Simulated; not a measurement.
## Run report: In$_{24}$Sb$_{23}$O (charge +1), single-point calculation (part 1 of 3)

System: In$_{24}$Sb$_{23}$O (defect cell, 48 atoms in the cell, total charge +1).
Method: DFT PBE, scalar-relativistic, plane waves, PAW, spin-polarised.

The structure derives from a Materials Project entry.

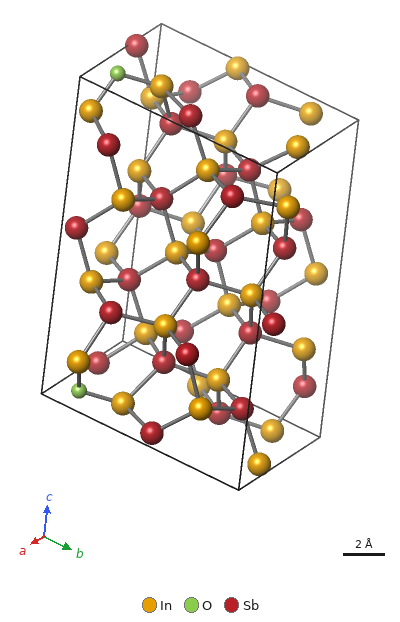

*The input geometry (ball-and-stick view of the cell of the calculation, seen slightly off an axis). An atom can appear more than once, as a periodic image.*

Near neighbours in the periodic cell (some may lie outside the picture): In has 4 Sb at 2.80 to 2.90 Å; In has 1 O at 2.32 to 2.34 Å and 3 Sb at 2.88 to 2.94 Å; O has 4 In at 2.32 to 2.34 Å; Sb has 4 In at 2.80 to 2.94 Å.

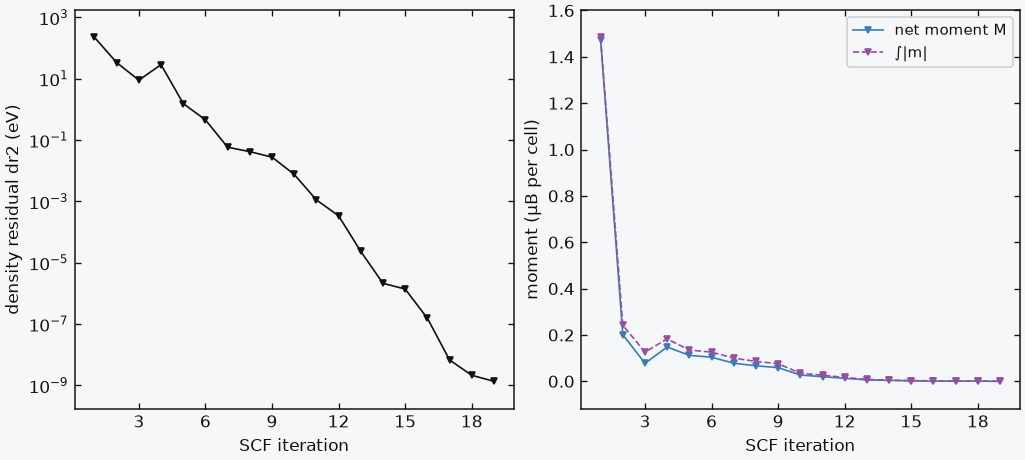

*Convergence of the self-consistent field: density residual dr2 and magnetic moment against the SCF iteration.*

The residual comes down, with one marked jump up, by a factor of about 3, at step 4. The net moment goes from 1.5 to 0.0 μB per cell, and ∫|m| falls to zero.

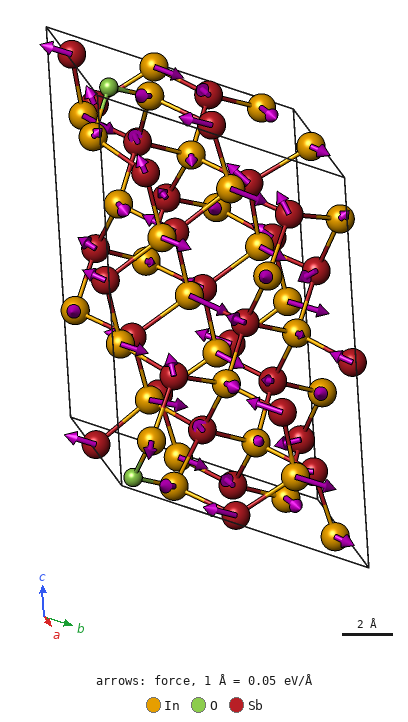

*Forces on the atoms as pink arrows (ball-and-stick view of the cell of the calculation, seen slightly off an axis).*

The largest act on In4, In7, In8 (0.09 eV/Å); In11 (0.08 eV/Å); Sb38 (0.08 eV/Å); In3, In12 (0.08 eV/Å), among others. Atoms are counted from 1 in the order of the input and aren't labelled in the picture. 

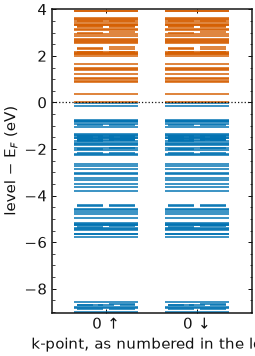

*Kohn–Sham levels near the Fermi level (dotted) at the few k-points that the log prints; levels within 0.02 eV of each other stand side by side.*

Among these points the highest filled and lowest empty levels are 0.07 eV apart, which is the gap on the mesh.

The input and output of the run follow.

**Input**
```yaml
crystal:
  lattice:
    - [0.0, 8.005246, 7.616298]
    - [0.0, -8.005246, 7.616298]
    - [13.875285, 0.0, -7.616298]
  atoms:
    - { symbol: In, position: [0.0804798804, 0.4194083804, 3.41798e-05] }
    - { symbol: In, position: [0.6118036495, 0.9444731711, -6.5811e-05], spin: 0.2 }
    - { symbol: In, position: [0.4041574018, 0.2518916307, 0.1681507428] }
    - { symbol: In, position: [0.9098020073, 0.7380388342, 0.1623765435] }
    - { symbol: In, position: [0.7401637089, 0.0812767016, 0.3345643177] }
    - { symbol: In, position: [0.2406360204, 0.5750213969, 0.3278741673] }
    - { symbol: In, position: [0.0727851774, 0.9127625713, 0.50122108] }
    - { symbol: In, position: [0.571552246, 0.4115755667, 0.4988724588] }
    - { symbol: In, position: [0.4056648926, 0.7467693391, 0.6654290244] }
    - { symbol: In, position: [0.9126926927, 0.2471260826, 0.6721113007] }
    - { symbol: In, position: [0.7474461702, 0.5756592856, 0.8376585924] }
    - { symbol: In, position: [0.2359598241, 0.0837037599, 0.8319044169] }
    - { symbol: In, position: [0.6742111829, 0.2789659553, -0.000106691], spin: 0.2 }
    - { symbol: In, position: [0.1822875968, 0.833580762, -7.26346e-05] }
    - { symbol: In, position: [0.9546330418, 0.1435006819, 0.1366656432], spin: 0.2 }
    - { symbol: In, position: [0.5077450467, 0.6614812468, 0.1625330924] }
    - { symbol: In, position: [0.316798005, 0.9851542706, 0.3256920497] }
    - { symbol: In, position: [0.8274110548, 0.4919083821, 0.3343027409] }
    - { symbol: In, position: [0.6596888815, 0.8278204288, 0.5053314196] }
    - { symbol: In, position: [0.1543151424, 0.322511627, 0.4946575108] }
    - { symbol: In, position: [0.9910461945, 0.6594456435, 0.6743179434] }
    - { symbol: In, position: [0.4930485374, 0.1574227953, 0.6655925073] }
    - { symbol: In, position: [0.345170812, 0.4989454555, 0.8374264307] }
    - { symbol: In, position: [0.8179340111, 1.0070003037, 0.8635484594], spin: 0.2 }
    - { symbol: O, position: [0.765689007, 0.0945877988, -0.0003123678], spin: 0.2 }
    - { symbol: Sb, position: [0.2719951059, 0.600682217, -1.99555e-05] }
    - { symbol: Sb, position: [0.087041979, 0.9283489083, 0.1532399243] }
    - { symbol: Sb, position: [0.6010434293, 0.4249587765, 0.1622079031] }
    - { symbol: Sb, position: [0.4335665457, 0.7608493911, 0.328951236] }
    - { symbol: Sb, position: [0.9245500316, 0.2585119661, 0.322370502] }
    - { symbol: Sb, position: [0.7636741546, 0.5978470801, 0.5019488833] }
    - { symbol: Sb, position: [0.2616430176, 0.0959405594, 0.4980134106] }
    - { symbol: Sb, position: [0.1045487942, 0.431869019, 0.671013278] }
    - { symbol: Sb, position: [0.6024083874, 0.9361174462, 0.6776835696] }
    - { symbol: Sb, position: [0.4386503527, 0.2626929525, 0.8376399884] }
    - { symbol: Sb, position: [0.9336573186, 0.7751287157, 0.8467502643] }
    - { symbol: Sb, position: [0.3684682026, 0.0266754379, 5.08619e-05] }
    - { symbol: Sb, position: [0.841113363, 0.4951094466, 2.73364e-05] }
    - { symbol: Sb, position: [0.6882973276, 0.8572526563, 0.1615800886] }
    - { symbol: Sb, position: [0.1651604966, 0.3384593636, 0.1603668651] }
    - { symbol: Sb, position: [0.0137597957, 0.6802226746, 0.3333556932] }
    - { symbol: Sb, position: [0.5069584265, 0.1769058783, 0.3314860842] }
    - { symbol: Sb, position: [0.3419334437, 0.5134620309, 0.4979166645] }
    - { symbol: Sb, position: [0.8440926117, 0.0155440682, 0.5020748018] }
    - { symbol: Sb, position: [0.6803289072, 0.3468003548, 0.6666778895] }
    - { symbol: Sb, position: [0.1754877845, 0.8452855725, 0.6685272799] }
    - { symbol: Sb, position: [0.0047743888, 0.1781836818, 0.8396854327] }
    - { symbol: Sb, position: [0.5267182669, 0.695645064, 0.8383355482] }
magnetization:
  spin_polarized: true
total_charge: 1
basis:
  ecutwfc: 420
  fft_grid_basis: typed
kpoints:
  mp_grid: { grid: [1, 1, 1] }
hamiltonian:
  xc: pbe
  pseudopotentials: { kind: paw }
scf:
  occupations: { method: gaussian, width: 0.05 }
output:
  forces: true
  stress: false
  eigenvalues: true
  bader: true
  write_density: true
  volumetric_format: npy
  populations: true
```

Command:
```bash
dft run input.yaml --threads 8 --pin off --max-ram 16384MiB --backend cpu --events-out ev --progress --plain --runs-dir out
```

**What the program printed**
```
Engine: dft, x86_64-unknown-linux-gnu
Pseudopotentials: kind: paw
Pseudopotential: In, paw, valence charge 13, recommended cutoff 420 eV (normal), In.paw
Pseudopotential: O, paw, valence charge 6, recommended cutoff 420 eV (normal), O.paw
Pseudopotential: Sb, paw, valence charge 15, recommended cutoff 420 eV (normal), Sb.paw
Functional definition: PBE
  parameter kappa = 0.804
  parameter beta = 0.06672455060314922
  exchange = pbe_x(kappa = kappa, mu = beta*pi^2/3)
  correlation = pbe_c(beta = beta)
Crystal: 48 atoms, lattice volume = 1691.962 Å³
Basis set: ecut = 420 eV, 33113 PW (Γ), exchange–correlation on 150×150×216 points (8 copies of the dense FFT grid, shifted against one another)
Bands: 398, of which v1, the nominal top of the filled ones, is band 331 counted from 1 (330 counted from 0)
Symmetry: 1 space group operations
Space group: P1 (ITA 1), of the structure as read, at distance tolerance 1.2e-4 Å
Magnetic group: BNS 1.1 (UNI 1), of the structure as read, at distance tolerance 1.2e-4 Å
k-points: 1
Non-local potential: In, projectors of the file, l = 0: 2, l = 1: 2, l = 2: 2, l = 3: 2
Non-local potential: O, projectors of the file, l = 0: 2, l = 1: 2, l = 2: 1
Non-local potential: Sb, projectors of the file, l = 0: 2, l = 1: 2, l = 2: 2, l = 3: 2
PAW form: soft (Blöchl's): semilocal exchange-correlation on the pseudo side does not see the compensation charge
PAW one-centre angular grid: In, 590 points (default); XC on 64 Gauss nodes
PAW one-centre angular grid: O, 110 points (default); XC on 64 Gauss nodes
PAW one-centre angular grid: Sb, 590 points (default); XC on 64 Gauss nodes
Initial density: superposition of atomic densities (chi_scale 0.1, normalization cell, long waves kept (reshape's long-wave potential 0.58 eV rms))
Starting moments: Σ|m| = 1 μB on 5 of 48 sites
Initial wavefunctions: pseudopotential atomic-orbital guess
Functional: x = pbe(κ = 0.804, μ = 0.2195149727645171), c = pbe(β = 0.06672455060314922)
```

Cost: the run behind this (48 atoms in its input) took 47 s (wall time) on 8 threads of AMD EPYC 9R45 (Zen 5), with a peak memory of 3.8 GiB. The host was shared with other jobs. The program was a development build.
